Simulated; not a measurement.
# Surface bands of Ni(100), 11 layers

Wanted: the surface levels of Ni(100), 11 layers, and its levels against the vacuum.

Main program and level: unnamed code; plane-wave DFT, PBE, built-in PAW.

**What experiment says.**

“Anisotropic work function of elemental crystals” (2019, arxiv:1902.07811) quotes from earlier work for Ni (clean (100) face, a compiled value): work function (clean (100) face, a compiled value) 5.17 eV.

## (1) Set-up

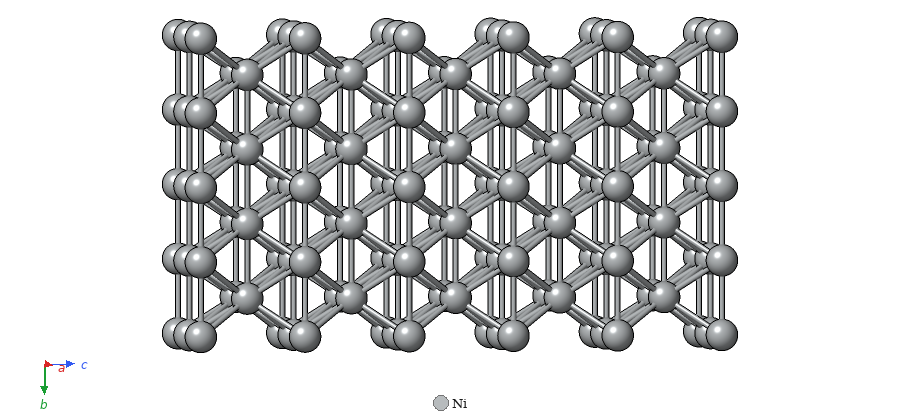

The starting structure, seen from the side, with the c axis across the page (nickel light grey). 2×4×1 cells are drawn. Some periodic images of atoms are drawn too.

The cell holds 11 atoms: 11 Ni. Its edges and angles: a = 2.489 Å, b = 2.489 Å, c = 35.600 Å, α = 90.0°, β = 90.0°, γ = 90.0°. Vacuum lies along c.

## (2) Relaxing the slab

The structure is relaxed first, because levels and dipoles at a surface follow the positions of the outer atoms.

Input file input.yaml:

```yaml
crystal:
  lattice:
    - [2.4890158698, 0.0, 0.0]
    - [0.0, 2.4890158698, 0.0]
    - [0.0, 0.0, 35.6]
  atoms:
    - { symbol: Ni, position: [0.0, 0.0, 0.2528089888], spin: 0.7 }
    - { symbol: Ni, position: [0.5, 0.5, 0.302247191], spin: 0.7 }
    - { symbol: Ni, position: [0.0, 0.0, 0.3516853933], spin: 0.7 }
    - { symbol: Ni, position: [0.5, 0.5, 0.4011235955], spin: 0.7 }
    - { symbol: Ni, position: [0.0, 0.0, 0.4505617978], spin: 0.7 }
    - { symbol: Ni, position: [0.5, 0.5, 0.5], spin: 0.7 }
    - { symbol: Ni, position: [0.0, 0.0, 0.5494382022], spin: 0.7 }
    - { symbol: Ni, position: [0.5, 0.5, 0.5988764045], spin: 0.7 }
    - { symbol: Ni, position: [0.0, 0.0, 0.6483146067], spin: 0.7 }
    - { symbol: Ni, position: [0.5, 0.5, 0.697752809], spin: 0.7 }
    - { symbol: Ni, position: [0.0, 0.0, 0.7471910112], spin: 0.7 }
magnetization:
  spin_polarized: true
kpoints:
  mp_grid: { grid: [16, 16, 1] }
hamiltonian:
  xc: pbe
scf:
  occupations: { method: fermi_dirac, width: 0.1 }
  convergence: { dr2_threshold: 1.0e-08 }
efield:
  axis: 3
  dipole_correction: true
  ramp_position: 0.97
  ramp_width: 0.06
relax:
  f_tol: 0.01
  max_steps: 60
  constraints: [{ sites: [3, 4, 5, 6, 7] }]
output:
  write_potential: true
  write_density: true
  volumetric_format: npy
```

Command:

```
dft run input.yaml --threads 4 --pin off --max-ram 6144MiB --backend cpu --events-out ev --progress --plain --runs-dir out
```

Numbers of over 12 decimals in the logs are rounded to 6 here.

What it wrote:

```text
Engine: dft, x86_64-unknown-linux-gnu
Pseudopotentials: kind: paw
Pseudopotential: Ni, paw, valence charge 18, recommended cutoff 420 eV (normal), Ni.paw
Functional definition: PBE
  parameter kappa = 0.804
  parameter beta = 0.066725
  exchange = pbe_x(kappa = kappa, mu = beta*pi^2/3)
  correlation = pbe_c(beta = beta)
Crystal: 11 atoms, lattice volume = 220.549 Å³
Basis set: ecut = 420 eV, 4271 PW (Γ), exchange–correlation on 36×36×480 points (8 copies of the dense FFT grid, shifted against one another)
Bands: 124, of which v1, the nominal top of the filled ones, is band 99 counted from 1 (98 counted from 0)
Symmetry: 8 space group operations
k-points: 45 of 256
Non-local potential: Ni, projectors of the file, l = 0: 3, l = 1: 2, l = 2: 3, l = 3: 1
PAW form: soft (Blöchl's): semilocal exchange-correlation on the pseudo side does not see the compensation charge
PAW one-centre angular grid: Ni, 590 points (default); XC on 64 Gauss nodes
Initial density: superposition of atomic densities (neutral atoms: chi_scale 0, normalization atom)
Starting moments: Σ|m| = 7.7 μB on 11 of 11 sites
Initial wavefunctions: pseudopotential atomic-orbital guess
Functional: x = pbe(κ = 0.804, μ = 0.219515), c = pbe(β = 0.066725)
SCF iter   1: F=—  HF=-64225.750773 eV  |F-HF|=—  |Δ(HF+E_count)|=         —  Δρ=4.06e-2 (↑1.43e-2 ↓4.06e-2)  dr2=1.11e1  dr2_m=6.53e-1  M=8.092 μB ∫|m|=8.479 μB  β_m=1.00  ethr=3.10e-3  p=0.000 e·Å  D=6.92e-13 V/Å  ΔV_dip=-0.00 eV  dr2_dipole=2.09e-7  V_vac-E_F(+/−)=7.35/7.35 eV  ⟨swp⟩=7.2  Hψ=46415  notcnv=0  defer=522
Mixer restart at iter 1: flushing history
efield: sawtooth ramp at fractional position 0.9700 (set: `efield.ramp_position`, or a place that a band, a saddle search or an elastic batch's reference lends), width 0.0600; the density the first Hamiltonian is built on has a dipole p = 0.000 e·Å; the dipole correction subtracts the counter field D = 6.92e-13 V/Å, which shifts the + side's vacuum level by -0.00 eV against the − side's; the planar-averaged density in the ramp window peaks in size at 1.9e-5 e/Å³
preconditioner: auto → LDOS  [metal: Δε(μ)=0.002 eV  Ē_g=7.800 eV  σ=0.100 eV  W_gap=0.00  n_scr=74 (ndim 8)  ℏωp=26.2 eV  f_vac=0.425  D(μ)=20.87/eV (n_scr^D=286)]
spin=Collinear: LDOS preconditioning applied to the charge; magnetization (m = ρ↑ − ρ↓) channel mixes plain (no charge-response kernel on spin).
SCF iter   2: F=—  HF=-64226.268979 eV  |F-HF|=—  |Δ(HF+E_count)|=   5.18e-1  Δρ=1.60e-2 (↑1.60e-2 ↓1.25e-2)  dr2=1.37e0  dr2_m=1.39e-2  M=7.913 μB ∫|m|=8.667 μB  β_m=0.30  ethr=3.10e-3  p=0.000 e·Å  D=5.70e-6 V/Å  ΔV_dip=-0.00 eV  dr2_dipole=2.35e-8  V_vac-E_F(+/−)=6.27/6.27 eV  ⟨swp⟩=2.4  Hψ=18393  notcnv=0  defer=781
density mixer auto → msr1: a metal under ldos (density of states about μ 3.93 of a free-electron gas's, 74 screened modes)
SCF iter   3: F=—  HF=-64230.005825 eV  |F-HF|=—  |Δ(HF+E_count)|=    3.74e0  Δρ=8.29e-3 (↑8.29e-3 ↓6.73e-3)  dr2=3.52e-1  dr2_m=9.30e-3  M=7.869 μB ∫|m|=8.658 μB  β_m=0.49  ethr=6.91e-4  p=0.000 e·Å  D=1.21e-6 V/Å  ΔV_dip=-0.00 eV  dr2_dipole=2.02e-9  V_vac-E_F(+/−)=5.86/5.85 eV  ⟨swp⟩=2.3  Hψ=17363  notcnv=0  defer=789
SCF iter   4: F=—  HF=-64234.466316 eV  |F-HF|=—  |Δ(HF+E_count)|=    4.46e0  Δρ=7.03e-3 (↑5.59e-3 ↓7.03e-3)  dr2=2.35e-1  dr2_m=4.13e-3  M=7.640 μB ∫|m|=8.583 μB  β_m=0.75  ethr=1.78e-4  p=0.000 e·Å  D=8.80e-7 V/Å  ΔV_dip=-0.00 eV  dr2_dipole=9.49e-9  V_vac-E_F(+/−)=5.22/5.22 eV  ⟨swp⟩=2.6  Hψ=21579  notcnv=0  defer=844
SCF iter   5: F=—  HF=-64235.526198 eV  |F-HF|=—  |Δ(HF+E_count)|=         —  Δρ=9.84e-3 (↑5.14e-3 ↓9.84e-3)  dr2=3.73e-1  dr2_m=3.99e-2  M=7.142 μB ∫|m|=8.127 μB  β_m=0.75  ethr=1.19e-4  p=-0.000 e·Å  D=-6.05e-6 V/Å  ΔV_dip=0.00 eV  dr2_dipole=2.96e-7  V_vac-E_F(+/−)=5.03/5.03 eV  ⟨swp⟩=2.6  Hψ=21388  notcnv=0  defer=895
SCF iter   6: F=—  HF=-64235.543715 eV  |F-HF|=—  |Δ(HF+E_count)|=   1.75e-2  Δρ=8.18e-3 (↑7.92e-3 ↓8.18e-3)  dr2=3.53e-1  dr2_m=4.69e-3  M=7.066 μB ∫|m|=8.055 μB  β_m=0.59  ethr=1.19e-4  p=0.000 e·Å  D=2.67e-6 V/Å  ΔV_dip=-0.00 eV  dr2_dipole=5.57e-7  V_vac-E_F(+/−)=4.92/4.92 eV  ⟨swp⟩=2.7  Hψ=22495  notcnv=0  defer=947
SCF iter   7: F=—  HF=-64235.483638 eV  |F-HF|=—  |Δ(HF+E_count)|=   6.01e-2  Δρ=3.37e-3 (↑1.66e-3 ↓3.37e-3)  dr2=4.01e-2  dr2_m=4.41e-3  M=7.077 μB ∫|m|=8.055 μB  β_m=0.58  ethr=1.19e-4  p=0.000 e·Å  D=7.36e-7 V/Å  ΔV_dip=-0.00 eV  dr2_dipole=3.74e-9  V_vac-E_F(+/−)=4.95/4.95 eV  ⟨swp⟩=2.3  Hψ=18927  notcnv=0  defer=950
SCF iter   8: F=—  HF=-64235.475643 eV  |F-HF|=—  |Δ(HF+E_count)|=   7.99e-3  Δρ=1.22e-3 (↑8.69e-4 ↓1.22e-3)  dr2=7.19e-3  dr2_m=2.71e-4  M=7.106 μB ∫|m|=8.080 μB  β_m=0.61  ethr=2.02e-5  p=-0.000 e·Å  D=-2.30e-7 V/Å  ΔV_dip=0.00 eV  dr2_dipole=1.12e-9  V_vac-E_F(+/−)=4.93/4.93 eV  ⟨swp⟩=2.0  Hψ=16484  notcnv=0  defer=950
SCF iter   9: F=—  HF=-64235.475924 eV  |F-HF|=—  |Δ(HF+E_count)|=   2.81e-4  Δρ=5.80e-4 (↑4.59e-4 ↓5.80e-4)  dr2=1.83e-3  dr2_m=3.80e-5  M=7.100 μB ∫|m|=8.075 μB  β_m=0.53  ethr=3.63e-6  p=-0.000 e·Å  D=-6.51e-7 V/Å  ΔV_dip=0.00 eV  dr2_dipole=4.86e-9  V_vac-E_F(+/−)=4.92/4.92 eV  ⟨swp⟩=2.0  Hψ=16415  notcnv=0  defer=950
SCF iter  10: F=—  HF=-64235.475714 eV  |F-HF|=—  |Δ(HF+E_count)|=   2.10e-4  Δρ=1.77e-4 (↑1.77e-4 ↓1.59e-4)  dr2=3.21e-4  dr2_m=1.07e-5  M=7.096 μB ∫|m|=8.072 μB  β_m=0.50  ethr=9.24e-7  p=-0.000 e·Å  D=-2.29e-7 V/Å  ΔV_dip=0.00 eV  dr2_dipole=2.16e-11  V_vac-E_F(+/−)=4.92/4.92 eV  ⟨swp⟩=2.1  Hψ=16519  notcnv=0  defer=955
SCF iter  11: F=—  HF=-64235.475609 eV  |F-HF|=—  |Δ(HF+E_count)|=   1.05e-4  Δρ=9.03e-5 (↑8.05e-5 ↓9.03e-5)  dr2=5.05e-5  dr2_m=6.75e-6  M=7.092 μB ∫|m|=8.071 μB  β_m=0.60  ethr=1.62e-7  p=-0.000 e·Å  D=-2.30e-7 V/Å  ΔV_dip=0.00 eV  dr2_dipole=8.81e-11  V_vac-E_F(+/−)=4.91/4.91 eV  ⟨swp⟩=2.0  Hψ=15956  notcnv=0  defer=950
SCF iter  12: F=—  HF=-64235.475683 eV  |F-HF|=—  |Δ(HF+E_count)|=   7.44e-5  Δρ=1.15e-4 (↑2.74e-5 ↓1.15e-4)  dr2=2.41e-5  dr2_m=7.32e-6  M=7.095 μB ∫|m|=8.074 μB  β_m=0.60  ethr=2.55e-8  p=0.000 e·Å  D=7.87e-8 V/Å  ΔV_dip=-0.00 eV  dr2_dipole=1.08e-9  V_vac-E_F(+/−)=4.91/4.91 eV  ⟨swp⟩=2.2  Hψ=17079  notcnv=0  defer=952
SCF iter  13: F=—  HF=-64235.475691 eV  |F-HF|=—  |Δ(HF+E_count)|=   7.33e-6  Δρ=5.58e-5 (↑2.90e-5 ↓5.58e-5)  dr2=8.38e-6  dr2_m=8.17e-7  M=7.096 μB ∫|m|=8.077 μB  β_m=0.55  ethr=1.22e-8  p=-0.000 e·Å  D=-2.43e-7 V/Å  ΔV_dip=0.00 eV  dr2_dipole=4.25e-9  V_vac-E_F(+/−)=4.91/4.91 eV  ⟨swp⟩=2.0  Hψ=15626  notcnv=0  defer=951
[...]
SCF iter   6: F=—  HF=-64235.496998 eV  |F-HF|=—  |Δ(HF+E_count)|=   2.51e-7  Δρ=6.16e-6 (↑6.16e-6 ↓5.73e-6)  dr2=8.55e-8  dr2_m=4.60e-8  M=7.087 μB ∫|m|=8.066 μB  β_m=0.55  ethr=1.22e-10  p=-0.000 e·Å  D=-1.78e-9 V/Å  ΔV_dip=0.00 eV  dr2_dipole=5.73e-14  V_vac-E_F(+/−)=4.90/4.90 eV  ⟨swp⟩=2.4  Hψ=20715  notcnv=0  defer=949
SCF iter   7: F=—  HF=-64235.496998 eV  |F-HF|=—  |Δ(HF+E_count)|=   1.21e-7  Δρ=3.78e-6 (↑2.60e-6 ↓3.78e-6)  dr2=3.45e-7  dr2_m=6.13e-9  M=7.087 μB ∫|m|=8.066 μB  β_m=0.44  ethr=4.32e-11  p=0.000 e·Å  D=4.67e-10 V/Å  ΔV_dip=-0.00 eV  dr2_dipole=6.96e-14  V_vac-E_F(+/−)=4.90/4.90 eV  ⟨swp⟩=2.4  Hψ=20608  notcnv=0  defer=949
SCF iter   8: F=—  HF=-64235.496998 eV  |F-HF|=—  |Δ(HF+E_count)|=   1.71e-8  Δρ=1.53e-6 (↑1.13e-6 ↓1.53e-6)  dr2=1.04e-7  dr2_m=1.87e-9  M=7.087 μB ∫|m|=8.066 μB  β_m=0.45  ethr=4.32e-11  p=0.000 e·Å  D=1.16e-10 V/Å  ΔV_dip=-0.00 eV  dr2_dipole=2.13e-14  V_vac-E_F(+/−)=4.90/4.90 eV  ⟨swp⟩=2.0  Hψ=15052  notcnv=0  defer=949
SCF iter   9: F=—  HF=-64235.496998 eV  |F-HF|=—  |Δ(HF+E_count)|=   5.04e-9  Δρ=1.75e-6 (↑7.28e-7 ↓1.75e-6)  dr2=3.30e-8  dr2_m=1.19e-9  M=7.087 μB ∫|m|=8.066 μB  β_m=0.37  ethr=4.32e-11  p=-0.000 e·Å  D=-6.60e-10 V/Å  ΔV_dip=0.00 eV  dr2_dipole=4.65e-14  V_vac-E_F(+/−)=4.90/4.90 eV  ⟨swp⟩=1.1  Hψ=11165  notcnv=0  defer=949
SCF iter  10: F=—  HF=-64235.496998 eV  |F-HF|=—  |Δ(HF+E_count)|=   2.87e-9  Δρ=8.48e-7 (↑5.39e-7 ↓8.48e-7)  dr2=4.87e-9  dr2_m=6.65e-10  M=7.087 μB ∫|m|=8.066 μB  β_m=0.69  ethr=1.67e-11  p=-0.000 e·Å  D=-5.88e-10 V/Å  ΔV_dip=0.00 eV  dr2_dipole=4.68e-15  V_vac-E_F(+/−)=4.90/4.90 eV  ⟨swp⟩=1.6  Hψ=12543  notcnv=0  defer=949
SCF iter  11: F=—  HF=-64235.496998 eV  |F-HF|=—  |Δ(HF+E_count)|=   4.76e-9  Δρ=4.50e-7 (↑4.00e-7 ↓4.50e-7)  dr2=5.82e-9  dr2_m=4.64e-11  M=7.087 μB ∫|m|=8.066 μB  β_m=0.52  ethr=2.46e-12  p=0.000 e·Å  D=4.05e-10 V/Å  ΔV_dip=-0.00 eV  dr2_dipole=5.74e-18  V_vac-E_F(+/−)=4.90/4.90 eV  ⟨swp⟩=2.2  Hψ=16258  notcnv=0  defer=949
SCF iter  12: F=—  HF=-64235.496998 eV  |F-HF|=—  |Δ(HF+E_count)|=  2.55e-10  Δρ=2.87e-7 (↑2.87e-7 ↓2.25e-7)  dr2=2.53e-9  dr2_m=1.55e-11  M=7.087 μB ∫|m|=8.066 μB  β_m=0.40  ethr=2.46e-12  p=0.000 e·Å  D=3.46e-10 V/Å  ΔV_dip=-0.00 eV  dr2_dipole=5.55e-16  V_vac-E_F(+/−)=4.90/4.90 eV  ⟨swp⟩=2.1  Hψ=14861  notcnv=0  defer=949
SCF iter  13: F=—  HF=-64235.496998 eV  |F-HF|=—  |Δ(HF+E_count)|=  1.16e-10  Δρ=1.73e-6 (↑3.27e-7 ↓1.73e-6)  dr2=4.92e-8  dr2_m=1.08e-9  M=7.087 μB ∫|m|=8.066 μB  β_m=0.44  ethr=1.28e-12  p=0.000 e·Å  D=1.91e-10 V/Å  ΔV_dip=-0.00 eV  dr2_dipole=2.79e-14  V_vac-E_F(+/−)=4.90/4.90 eV  ⟨swp⟩=1.2  Hψ=11764  notcnv=0  defer=949
SCF iter  14: F=-64235.496998 eV  HF=-64235.496998 eV  |F-HF|=2.47e-10  |Δ(HF+E_count)|=    0.00e0  Δρ=1.41e-7 (↑6.62e-8 ↓1.41e-7)  dr2=7.01e-11  dr2_m=8.56e-12  M=7.087 μB ∫|m|=8.066 μB  ethr=1.28e-12  p=0.000 e·Å  D=3.89e-11 V/Å  ΔV_dip=-0.00 eV  dr2_dipole=9.33e-18  V_vac-E_F(+/−)=4.90/4.90 eV  ⟨swp⟩=6.1  Hψ=59130  notcnv=0
SCF 4 converged in 14 iterations: F = -64235.496998 eV  dr2 = 7.01e-11
relax step   4: F+E_penalty+E_count = -64235.49699817 eV  Δ(F+E_penalty+E_count) = -3.605e-5 eV  max|allowed force component| = 5.842e-5 eV/Å  Δτ_max = 0.0018 Å  (14 SCF iters, accepted)
NSCF: frozen V_eff on 45 k-points
the band table was solved once a step of the walk had ended and its energy, with any forces and stress, was formed, with the checks that follow a solve (53729 applications of the Hamiltonian). They found nothing against the state; the energy, forces and stress were not computed again (output.eigenvalues in the input reference)
WARN: The output density's exchange-correlation potential varies sharply where the density is thin. Do not read a vacuum level from v_tot or v_xc, or from such a field of the output density. On a cell that repeats whose density bears no net charge and no dipole along the vacuum's axis use v_es (v_loc + v_h of the components); under efield.dipole_correction with no amplitude use v_es + v_field, which holds any externa [...]
SCF converged after 14 iterations
Magnetization: 7.0872 μB (102.5436 up, 95.4564 down)
Absolute magnetization: 8.0744 μB (∫|ρ↑−ρ↓|, with the PAW one-centre terms)
Spin contamination: 0.0872 ħ² per cell (⟨S²⟩ above its minimum at these occupations)
Per-site moments (μB) at R_I (Å): [(0.759467, 1.008479), (0.682603, 1.008479), (0.666636, 1.026719), (0.654059, 1.026719), (0.662089, 1.026719), (0.660162, 1.026719), (0.662089, 1.026719), (0.654059, 1.026719), (0.666636, 1.026719), (0.682603, 1.008479), (0.759467, 1.008479)]
Free energy (F): -64235.496998 eV
Harris-Foulkes:  -64235.496998 eV  (|F-HF|=2.47e-10)
Internal energy: -64234.891235 eV  (E = F + TS)
E sigma→0 (E₀):  -64235.194117 eV
Entropy (-TS):   -0.605763 eV (-55.069 meV/atom)
Fermi energy:    7.663393 eV
Dipole field:    D = 0.000000 V/Å  (p = 0.000000 e·Å, saw-weighted, corrected)
Work function:   Φ+ = 4.9037 eV   Φ− = 4.9038 eV
Levels:          The Fermi level and band energies are counted from a zero that moves with the ramp; work functions are not
--- Per-component energies (eV) ---
  E_band       = -5194.258459
  E_kinetic    = 3100.828934
  E_local      = -752913.505812  (includes V_loc(G=0)·N_el)
  E_nonlocal   = 6999.468524
  E_hartree    = 372302.211237
  E_xc         = -929.093986
  E_vxc        = -1197.729232  (∫ρ·V_xc dr)
  E_paw        = -17932.722709  (= ΣΔE_a)
  E_vpaw       = -5787.755706  (= ΣTr[D̂ρ^β])
  E_aug_tail   = 0.006140  (compensation charges beyond the density's cutoff)
  E_efield     = 0.000000  (sawtooth field / dipole correction)
  E_vefield    = -0.000000  (∫n·V_field dr)
  E_ewald      = 325137.916436
  E_smearing   = -0.605763  (= −TS)
  E_closure    = 0.000000  (closes the sum)
  Σ components = -64235.496998   (vs F -64235.496998, Δ=0.00e0)
--- Forces (eV/Å), atoms counted from 1 ---
  atom   1  Ni     0.00000000     0.00000000     0.00001756
  atom   2  Ni     0.00000000     0.00000000     0.00000535
  atom   3  Ni    -0.00000000     0.00000000    -0.00005821
  atom   4  Ni    -0.00000000     0.00000000    -0.00497276
  atom   5  Ni    -0.00000000     0.00000000     0.00283165
  atom   6  Ni    -0.00000000     0.00000000    -0.00000000
  atom   7  Ni    -0.00000000     0.00000000    -0.00283164
  atom   8  Ni    -0.00000000     0.00000000     0.00497300
  atom   9  Ni    -0.00000000     0.00000000     0.00005842
  atom  10  Ni    -0.00000000     0.00000000    -0.00000567
  atom  11  Ni    -0.00000000     0.00000000    -0.00001771
  max |Σ_I F_I| component: 6.29e-9 eV/Å
--- Band table (eV; the first three rows and the last of 90) ---
  k-point 0 ↑: bands = [... 95 lower, 6.7860, 6.8951, 6.9400, 6.9400, 6.9826, 7.0436, 7.0860, 7.0918, ... 21 higher]
  k-point 1 ↑: bands = [... 95 lower, 6.7899, 6.8737, 6.8904, 6.9091, 6.9210, 6.9972, 7.0135, 7.0165, ... 21 higher]
  k-point 2 ↑: bands = [... 95 lower, 6.7060, 6.7184, 6.8418, 6.8572, 6.8684, 6.9515, 6.9811, 7.0588, ... 21 higher]
  k-point 44 ↓: bands = [... 95 lower, 8.0866, 8.0866, 8.3073, 8.3073, 10.2703, 10.2703, 10.9808, 10.9808, ... 21 higher]
--- Relaxed structure (4 steps of the walk, 4 accepted, 0 SCFs on fresh bases) ---
  F+E_penalty+E_count = -64235.49699817 eV   max|allowed force component| = 5.842e-5 eV/Å
  atoms:
    - { symbol: Ni, position: [0, 0.0, 0.254165] }
    - { symbol: Ni, position: [0.5, 0.5, 0.301830] }
    - { symbol: Ni, position: [0, 0.0, 0.351662] }
    - { symbol: Ni, position: [0.5, 0.5, 0.401124] }
    - { symbol: Ni, position: [0.0, 0.0, 0.450562] }
    - { symbol: Ni, position: [0.5, 0.5, 0.500000] }
    - { symbol: Ni, position: [0.0, 0.0, 0.549438] }
    - { symbol: Ni, position: [0.5, 0.5, 0.598876] }
    - { symbol: Ni, position: [0, 0.0, 0.648338] }
    - { symbol: Ni, position: [0.5, 0.5, 0.698170] }
    - { symbol: Ni, position: [0, 0.0, 0.745835] }
```

Wall time 5.1 min (4 threads of Intel Xeon 6975P-C (Granite Rapids), shared host); peak memory 2.2 GiB; 20 min of CPU time.

The steps of the relaxation:

```tsv
step	energy less that of the first step (eV)	largest force component (eV/Å)
1	0.0000	0.3583
2	-0.0125	0.2428
3	-0.0213	0.0158
4	-0.0213	0.0001
```

Forces are held to the 8 operations that the run works with; a distortion that breaks them can't arise in this run.

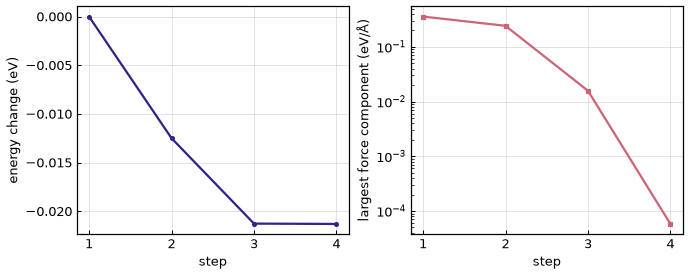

Energy and largest force along the relaxation.

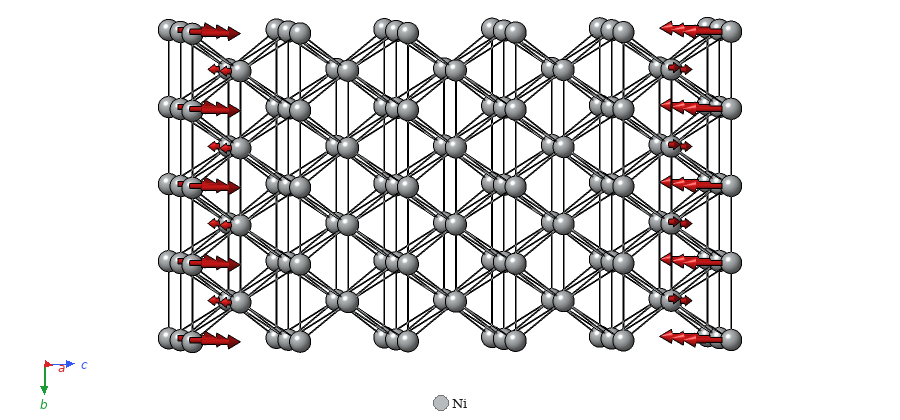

Displacements in the relaxation, exaggerated; the longest in the cell stands for 0.05 Å. 2×4×1 cells are drawn. Some periodic images of atoms are drawn too.

The atoms that moved most (Å):

```tsv
atom	dx	dy	dz	length
Ni1	0.000	0.000	0.048	0.048
Ni11	0.000	0.000	-0.048	0.048
Ni10	0.000	0.000	0.015	0.015
Ni2	0.000	0.000	-0.015	0.015
```

This step gave:

| Quantity | Value |
| --- | --- |
| energy at zero smearing | -64235.1941 eV |
| total moment | 7.087 μB |
| work function, upper face | 4.904 eV |

Site moment by atom:

```tsv
atom	site moment (μB)
Ni1	0.759
Ni2	0.683
Ni3	0.667
Ni4	0.654
Ni5	0.662
Ni6	0.660
Ni7	0.662
Ni8	0.654
Ni9	0.667
Ni10	0.683
Ni11	0.759
```

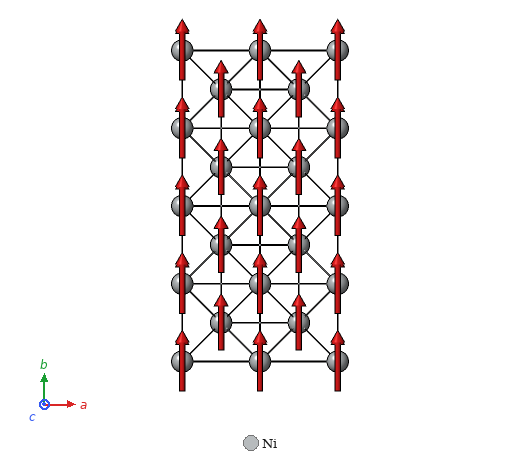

Site moment as arrows, the longest 0.759 μB. Up and down stand for the sign. Arrows give size and sign along the axis of quantisation, drawn up and down the page. 2×4×1 cells are drawn. Some periodic images of atoms are drawn too.

The relaxation took 4 steps and lowered the energy by 0.021 eV; the largest force on the free atoms ends at 5.8e-5 eV/Å.

The work function of the upper face is 4.90 eV.

(Continued in part 2 of 2.)

[Logs are printed without paths, hosts, clocks, repeated set-up lines and the standing remarks that a program may print on its own settings, such as how far it seeks lower states.]

[Hosts, paths, dates, database ids (printed as entryN), source tags and the programs' standing remarks are cut or masked in the printed files.]

[Maps of the electrostatic potential energy from the program leave out the sawtooth potential of an applied field or a dipole correction, so their vacuum need not be flat; planar profiles and work functions include it.]
